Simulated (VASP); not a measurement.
# Core-hole spectrum of ThSO, part 4 of 4

Aim: an X-ray absorption edge of ThSO by the supercell core-hole method. The cell has space group P4/nmm. The start is a cell from a database of measured crystal structures.

VASP 6.6.1, plane waves and PAW; the level of theory is named at each step.

So far. Step 3 (K edge, Wyckoff site O a, full hole): The smoothed xx curve reaches a tenth of its top at about 523 eV.

**4. K edge, Wyckoff site O a, no hole**

This step: supercell core-hole method, LDA, no hole; plane waves and PAW (O, Th, S, O) (VASP 6.6.1).

With CLZ = 0 the final states feel no hole, which shows what the hole does. NBANDS covers the range above the edge.

Input file INCAR:

```
SYSTEM = ThSO
PREC = Accurate
ENCUT = 400
EDIFF = 1E-06
NELM = 100
ISMEAR = 0
SIGMA = 0.05
LREAL = Auto
ALGO = Normal
GGA = CA
NBANDS = 680
LASPH = .TRUE.
LWAVE = .FALSE.
LCHARG = .FALSE.
ICORELEVEL = 2
CLNT = 1
CLN = 1
CLL = 0
CLZ = 0
CH_LSPEC = .TRUE.
CH_NEDOS = 1500
CH_SIGMA = 0.5
```

Input file POSCAR:

```
ThSO
1.0
    7.9260000000      0.0000000000      0.0000000000
    0.0000000000      7.9260000000      0.0000000000
    0.0000000000      0.0000000000     13.4920000000
O Th S O
1 16 16 15
Direct
    0.2500000000      0.2500000000      0.0000000000
    0.2500000000      0.0000000000      0.4000000000
    0.2500000000      0.0000000000      0.9000000000
    0.2500000000      0.5000000000      0.4000000000
    0.2500000000      0.5000000000      0.9000000000
    0.7500000000      0.0000000000      0.4000000000
    0.7500000000      0.0000000000      0.9000000000
    0.7500000000      0.5000000000      0.4000000000
    0.7500000000      0.5000000000      0.9000000000
    0.0000000000      0.2500000000      0.1000000000
    0.0000000000      0.2500000000      0.6000000000
    0.0000000000      0.7500000000      0.1000000000
    0.0000000000      0.7500000000      0.6000000000
    0.5000000000      0.2500000000      0.1000000000
    0.5000000000      0.2500000000      0.6000000000
    0.5000000000      0.7500000000      0.1000000000
    0.5000000000      0.7500000000      0.6000000000
    0.2500000000      0.0000000000      0.1765000000
    0.2500000000      0.0000000000      0.6765000000
    0.2500000000      0.5000000000      0.1765000000
    0.2500000000      0.5000000000      0.6765000000
    0.7500000000      0.0000000000      0.1765000000
    0.7500000000      0.0000000000      0.6765000000
    0.7500000000      0.5000000000      0.1765000000
    0.7500000000      0.5000000000      0.6765000000
    0.0000000000      0.2500000000      0.3235000000
    0.0000000000      0.2500000000      0.8235000000
    0.0000000000      0.7500000000      0.3235000000
    0.0000000000      0.7500000000      0.8235000000
    0.5000000000      0.2500000000      0.3235000000
    0.5000000000      0.2500000000      0.8235000000
    0.5000000000      0.7500000000      0.3235000000
    0.5000000000      0.7500000000      0.8235000000
    0.2500000000      0.2500000000      0.5000000000
    0.2500000000      0.7500000000      0.0000000000
    0.2500000000      0.7500000000      0.5000000000
    0.7500000000      0.2500000000      0.0000000000
    0.7500000000      0.2500000000      0.5000000000
    0.7500000000      0.7500000000      0.0000000000
    0.7500000000      0.7500000000      0.5000000000
    0.0000000000      0.0000000000      0.0000000000
    0.0000000000      0.0000000000      0.5000000000
    0.0000000000      0.5000000000      0.0000000000
    0.0000000000      0.5000000000      0.5000000000
    0.5000000000      0.0000000000      0.0000000000
    0.5000000000      0.0000000000      0.5000000000
    0.5000000000      0.5000000000      0.0000000000
    0.5000000000      0.5000000000      0.5000000000
```

Input file KPOINTS:

```
Automatic mesh
0
Gamma
2 2 2
0 0 0
```

Potentials, in the order of the species: O, Th, S and O (PBE family, release 64).

Started as:

```
$ mpirun -np 8 vasp_std
```

The log of the run:

```text
[... set-up lines as in an earlier step ...]
 entering main loop
       N       E                     dE             d eps       ncg     rms          rms(c)
DAV:   1     0.284266620838E+04    0.28427E+04   -0.10610E+05  8160   0.442E+02
DAV:   2    -0.149629320864E+03   -0.29923E+04   -0.26448E+04  8352   0.155E+02
DAV:   3    -0.488266814812E+03   -0.33864E+03   -0.32114E+03  9576   0.549E+01
DAV:   4    -0.508263023577E+03   -0.19996E+02   -0.19432E+02 10760   0.101E+01
DAV:   5    -0.508729951045E+03   -0.46693E+00   -0.46594E+00 11248   0.164E+00    0.141E+02
DAV:   6    -0.453116186088E+03    0.55614E+02   -0.30354E+01 11712   0.119E+01    0.114E+02
DAV:   7    -0.452196266256E+03    0.91992E+00   -0.25053E+01 10304   0.508E+00    0.667E+01
DAV:   8    -0.452190579625E+03    0.56866E-02   -0.52611E+00  9920   0.268E+00    0.272E+01
DAV:   9    -0.451357150588E+03    0.83343E+00   -0.13226E+00 10056   0.165E+00    0.104E+01
DAV:  10    -0.451352642734E+03    0.45079E-02   -0.23556E-01 10248   0.374E-01    0.954E-01
DAV:  11    -0.451351362613E+03    0.12801E-02   -0.84340E-03 10296   0.130E-01    0.365E+00
DAV:  12    -0.451348628350E+03    0.27343E-02   -0.34877E-03 11368   0.711E-02    0.998E-01
DAV:  13    -0.451348737661E+03   -0.10931E-03   -0.67604E-04 10152   0.224E-02    0.894E-01
DAV:  14    -0.451348630058E+03    0.10760E-03   -0.11778E-04 11504   0.139E-02    0.166E-01
DAV:  15    -0.451348626235E+03    0.38233E-05   -0.11427E-04 10880   0.624E-03    0.605E-02
DAV:  16    -0.451348626595E+03   -0.35994E-06   -0.37516E-06  9024   0.137E-03
   1 F= -.45134863E+03 E0= -.45134863E+03  d E =-.823394E-21
 Starting Core_Hole_Spec
 Ending Core_Hole_Spec
```

It took 23 min on 8 MPI ranks of AMD EPYC 7R43, shared host; peak memory 2.9 GiB; 3 h of CPU time.

From OUTCAR (step 4):

```text
 Found      6 irreducible k-points:

   NELECT =     384.0000    total number of electrons

 the core state eigenenergies are
   1-  1s   -499.3702
   2-  1s-109980.8983  2s -20378.7031  2p -17040.2999  3s  -5097.2282  3p  -4165.8087
       3d  -3333.5405  4s  -1271.1709  4p   -966.8009  4d   -652.1396  4f   -315.2446
       5s   -268.6774  5p   -175.9837  5d    -76.3989
   3-  1s-109980.8983  2s -20378.7031  2p -17040.2999  3s  -5097.2282  3p  -4165.8087
       3d  -3333.5405  4s  -1271.1709  4p   -966.8009  4d   -652.1396  4f   -315.2445
       5s   -268.6774  5p   -175.9837  5d    -76.3989
   4-  1s-109980.8983  2s -20378.7031  2p -17040.2999  3s  -5097.2282  3p  -4165.8087
       3d  -3333.5405  4s  -1271.1709  4p   -966.8009  4d   -652.1396  4f   -315.2446
       5s   -268.6774  5p   -175.9837  5d    -76.3989
   5-  1s-109980.8983  2s -20378.7031  2p -17040.2999  3s  -5097.2282  3p  -4165.8087
       3d  -3333.5405  4s  -1271.1709  4p   -966.8009  4d   -652.1396  4f   -315.2445
       5s   -268.6774  5p   -175.9837  5d    -76.3989
   6-  1s-109980.8983  2s -20378.7031  2p -17040.2999  3s  -5097.2282  3p  -4165.8087
       3d  -3333.5405  4s  -1271.1709  4p   -966.8009  4d   -652.1396  4f   -315.2446
       5s   -268.6774  5p   -175.9837  5d    -76.3989
   7-  1s-109980.8983  2s -20378.7031  2p -17040.2999  3s  -5097.2282  3p  -4165.8087
       3d  -3333.5405  4s  -1271.1709  4p   -966.8009  4d   -652.1396  4f   -315.2445
       5s   -268.6774  5p   -175.9837  5d    -76.3989
   8-  1s-109980.8983  2s -20378.7031  2p -17040.2999  3s  -5097.2282  3p  -4165.8087
       3d  -3333.5405  4s  -1271.1709  4p   -966.8009  4d   -652.1396  4f   -315.2446
       5s   -268.6774  5p   -175.9837  5d    -76.3989
   9-  1s-109980.8983  2s -20378.7031  2p -17040.2999  3s  -5097.2282  3p  -4165.8087
       3d  -3333.5405  4s  -1271.1709  4p   -966.8009  4d   -652.1396  4f   -315.2445
       5s   -268.6774  5p   -175.9837  5d    -76.3989
  10-  1s-109980.8983  2s -20378.7031  2p -17040.2999  3s  -5097.2282  3p  -4165.8087
       3d  -3333.5405  4s  -1271.1709  4p   -966.8009  4d   -652.1396  4f   -315.2445
       5s   -268.6774  5p   -175.9837  5d    -76.3989
  11-  1s-109980.8983  2s -20378.7031  2p -17040.2999  3s  -5097.2282  3p  -4165.8087
       3d  -3333.5405  4s  -1271.1709  4p   -966.8009  4d   -652.1396  4f   -315.2446
       5s   -268.6774  5p   -175.9837  5d    -76.3989
  12-  1s-109980.8983  2s -20378.7031  2p -17040.2999  3s  -5097.2282  3p  -4165.8087
       3d  -3333.5405  4s  -1271.1709  4p   -966.8009  4d   -652.1396  4f   -315.2445
       5s   -268.6774  5p   -175.9837  5d    -76.3989
  13-  1s-109980.8983  2s -20378.7031  2p -17040.2999  3s  -5097.2282  3p  -4165.8087
       3d  -3333.5405  4s  -1271.1709  4p   -966.8009  4d   -652.1396  4f   -315.2446
       5s   -268.6774  5p   -175.9837  5d    -76.3989
  14-  1s-109980.8983  2s -20378.7031  2p -17040.2999  3s  -5097.2282  3p  -4165.8087
       3d  -3333.5405  4s  -1271.1709  4p   -966.8009  4d   -652.1396  4f   -315.2445
[...]
47-  1s   -499.3702
  48-  1s   -499.3702

 E-fermi :   6.8382

 k-point     1 :       0.0000    0.0000    0.0000
  band No.  band energies     occupation
    ...
    188       5.7406      2.00000
    189       5.7406      2.00000
    190       6.3335      2.00000
    191       6.3335      2.00000
    192       6.5107      2.00000
    193       7.3375      0.00000
    194       8.0478      0.00000
    195       8.0803      0.00000
    196       8.7871      0.00000
    197       9.3050      0.00000
    ...

 k-point     2 :       0.5000    0.0000    0.0000
  band No.  band energies     occupation
    ...
    188       5.5294      2.00000
    189       5.9008      2.00000
    190       5.9008      2.00000
    191       6.0479      2.00000
    192       6.0479      2.00000
    193       8.4801      0.00000
    194       8.4801      0.00000
    195       8.7449      0.00000
    196       8.7449      0.00000
    197       8.8724      0.00000
    ...

  Total      -36.1934050    -36.1934050    -38.5385745     -0.0000000      0.0000000      0.0000000
  in kB      -68.4156656    -68.4156656    -72.8486924     -0.0000000      0.0000000      0.0000000
  external PRESSURE =     -69.8933412 kB  Pullay stress =       0.0000000 kB

 POSITION                                       TOTAL-FORCE (eV/Angst)
 -----------------------------------------------------------------------------------
      1.98150      1.98150      0.00000        -0.000000     -0.000000      0.000000
      1.98150      0.00000      5.39680        -0.000000     -0.000000      0.346954
      1.98150      0.00000     12.14280        -0.000000      0.000001      0.346954
      1.98150      3.96300      5.39680        -0.000000      0.000000      0.346954
      1.98150      3.96300     12.14280        -0.000000     -0.000001      0.346954
      5.94450      0.00000      5.39680        -0.000000      0.000000      0.346953
      5.94450      0.00000     12.14280        -0.000000      0.000000      0.346952
      5.94450      3.96300      5.39680        -0.000000     -0.000000      0.346953
      5.94450      3.96300     12.14280        -0.000000     -0.000000      0.346952
      0.00000      1.98150      1.34920         0.000001     -0.000000     -0.346954
      0.00000      1.98150      8.09520        -0.000000     -0.000000     -0.346954
      0.00000      5.94450      1.34920         0.000000     -0.000000     -0.346952
      0.00000      5.94450      8.09520         0.000000     -0.000000     -0.346953
      3.96300      1.98150      1.34920        -0.000001     -0.000000     -0.346954
      3.96300      1.98150      8.09520         0.000000     -0.000000     -0.346954
      3.96300      5.94450      1.34920        -0.000000     -0.000000     -0.346952
      3.96300      5.94450      8.09520        -0.000000     -0.000000     -0.346953
      1.98150      0.00000      2.38134        -0.000000      0.000000      0.444063
      1.98150      0.00000      9.12734        -0.000000      0.000000      0.444062
      1.98150      3.96300      2.38134        -0.000000     -0.000000      0.444063
      1.98150      3.96300      9.12734        -0.000000     -0.000000      0.444062
      5.94450      0.00000      2.38134        -0.000000     -0.000000      0.444063
      5.94450      0.00000      9.12734        -0.000000      0.000000      0.444062
      5.94450      3.96300      2.38134        -0.000000      0.000000      0.444063
      5.94450      3.96300      9.12734        -0.000000     -0.000000      0.444062
      0.00000      1.98150      4.36466         0.000000     -0.000000     -0.444062
      0.00000      1.98150     11.11066         0.000000     -0.000000     -0.444063
      0.00000      5.94450      4.36466         0.000000     -0.000000     -0.444062
      0.00000      5.94450     11.11066        -0.000000     -0.000000     -0.444063
      3.96300      1.98150      4.36466        -0.000000     -0.000000     -0.444062
      3.96300      1.98150     11.11066        -0.000000     -0.000000     -0.444063
      3.96300      5.94450      4.36466        -0.000000     -0.000000     -0.444062
      3.96300      5.94450     11.11066         0.000000     -0.000000     -0.444063
      1.98150      1.98150      6.74600        -0.000000     -0.000000      0.000000
      1.98150      5.94450      0.00000        -0.000000     -0.000000     -0.000000
      1.98150      5.94450      6.74600        -0.000000     -0.000000     -0.000000
      5.94450      1.98150      0.00000        -0.000000     -0.000000      0.000000
      5.94450      1.98150      6.74600        -0.000000     -0.000000      0.000000
[...]
-----------------------------------------------------------------------------------
    total drift:                                0.000000      0.000000     -0.000000

  FREE ENERGIE OF THE ION-ELECTRON SYSTEM (eV)
  ---------------------------------------------------
  free  energy   TOTEN  =      -451.3486265950 eV

  energy  without entropy=     -451.3486265950  energy(sigma->0) =     -451.34862659

[... 9 parts as in an earlier step ...]

[... 4 further parts left out ...]
```

Numbers from this step:

```
free energy (TOTEN) : -451.3486 eV
Fermi energy        : 6.838 eV
pressure            : -6.989 GPa
```

The imaginary dielectric function times 10^5 has structure finer than the step of the table below, so its rows give means over 2.5 eV, whole bins alone (the curve runs from 519 to 564 eV). Peaks (eV: height): xx 528.63: 7.21, 531.19: 4.22, 533.84: 3.65, 538.26: 3.25, 541.44: 3.17; zz 525.18: 6.27, 528.36: 9.32, 531.37: 3.67, 540.56: 2.84.

Smoothed further by a Gaussian, to a width of roughly 1 to 1.2 eV in all; heights scale with one over the cell volume; the energy axis is the program's own, and the fall at its high end is where NBANDS ends. Table of imaginary dielectric function times 10^5 by photon energy; means over each step:

```csv
photon energy (eV),xx,zz
522.5,0.252,0.324
525.0,2.90,4.19
527.5,5.74,5.93
530.0,4.48,4.02
532.5,2.92,2.39
535.0,2.76,2.14
537.5,2.62,2.20
540.0,1.92,2.51
542.5,2.13,2.03
545.0,1.21,2.00
547.5,1.29,1.46
550.0,0.646,0.903
552.5,0.00125,0.00278
555.0,0,0
```

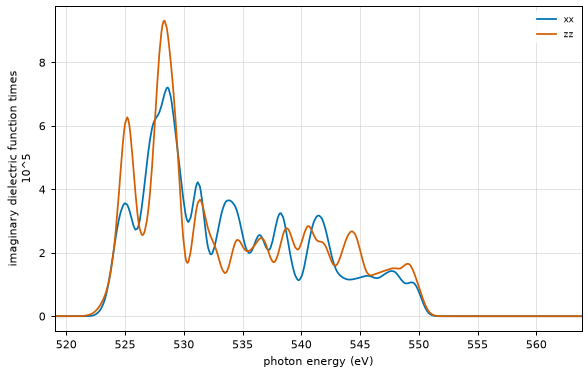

Imaginary dielectric function times 10^5 against photon energy.

The smoothed xx curve reaches a tenth of its top at about 523 eV.

**5. Summary**

This step: supercell core-hole method, LDA; plane waves and PAW (VASP 6.6.1).

No new run; the numbers come from the runs before.

Core-hole runs:

```csv
site,hole,cost (core minutes)
O a,full hole,158
O a,no hole,181
```

**6. Results**

| Quantity | Value |
| --- | --- |
| K edge of O a, full hole | xx reaches a tenth of its top at 522.88 eV on the program's axis; share within the next 5 eV of the next 20 eV: 39 % |
| K edge of O a, no hole | xx reaches a tenth of its top at 523.41 eV on the program's axis; share within the next 5 eV of the next 20 eV: 31 % |

What this shows: The O K edge, for light polarised along x, reaches a tenth of its top at 522.88 eV on the program's axis. That mark passes over any weaker pre-edge, and only dipole transitions enter. In the charged run (full hole) weight just under or at the onset may be a state bound to the hole or the highest filled band counted as a final state; this wasn't checked, so onset and share of that run are in doubt. Share of the first 20 eV of absorption that lies within 5 eV of the onset: 31 % with no hole and 39 % with full hole. The hole draws weight to the edge. One site of the element was run (Wyckoff letter a). With 48 atoms and a 2×2×2 mesh the peak shapes still carry the imprint of the mesh. The fall at the high end is where NBANDS ends. The other core electrons stay frozen, so neither the program's energy axis nor the change of TOTEN is an excitation energy; spectra are aligned at the onset when set beside measurement. The given cell is kept, although it stands at -7.0 GPa at LDA and ENCUT = 400 eV, which holds the mismatch of the given cell with this functional and any basis-set error. The atoms weren't relaxed and carry forces of up to 0.44 eV/Å at LDA in the cell without a hole, so the numbers belong to the given coordinates, and a relaxation would change them. Not tabulated here, as repeats of values shown or as unfit to read for their mesh, reference level or band range: gaps (K edge, supercell without a hole); pressures of a box with vacuum or a charge (K edge); core levels (K edge).

[Lines on the potential files, build, host, timing and source positions are cut from VASP's logs without a mark.]

[Logs are printed without paths, hosts, clocks, repeated set-up lines and the standing remarks that a program may print on its own settings, such as how far it seeks lower states.]

[Hosts, paths, dates, database ids (printed as entryN), source tags and the programs' standing remarks are cut or masked in the printed files.]
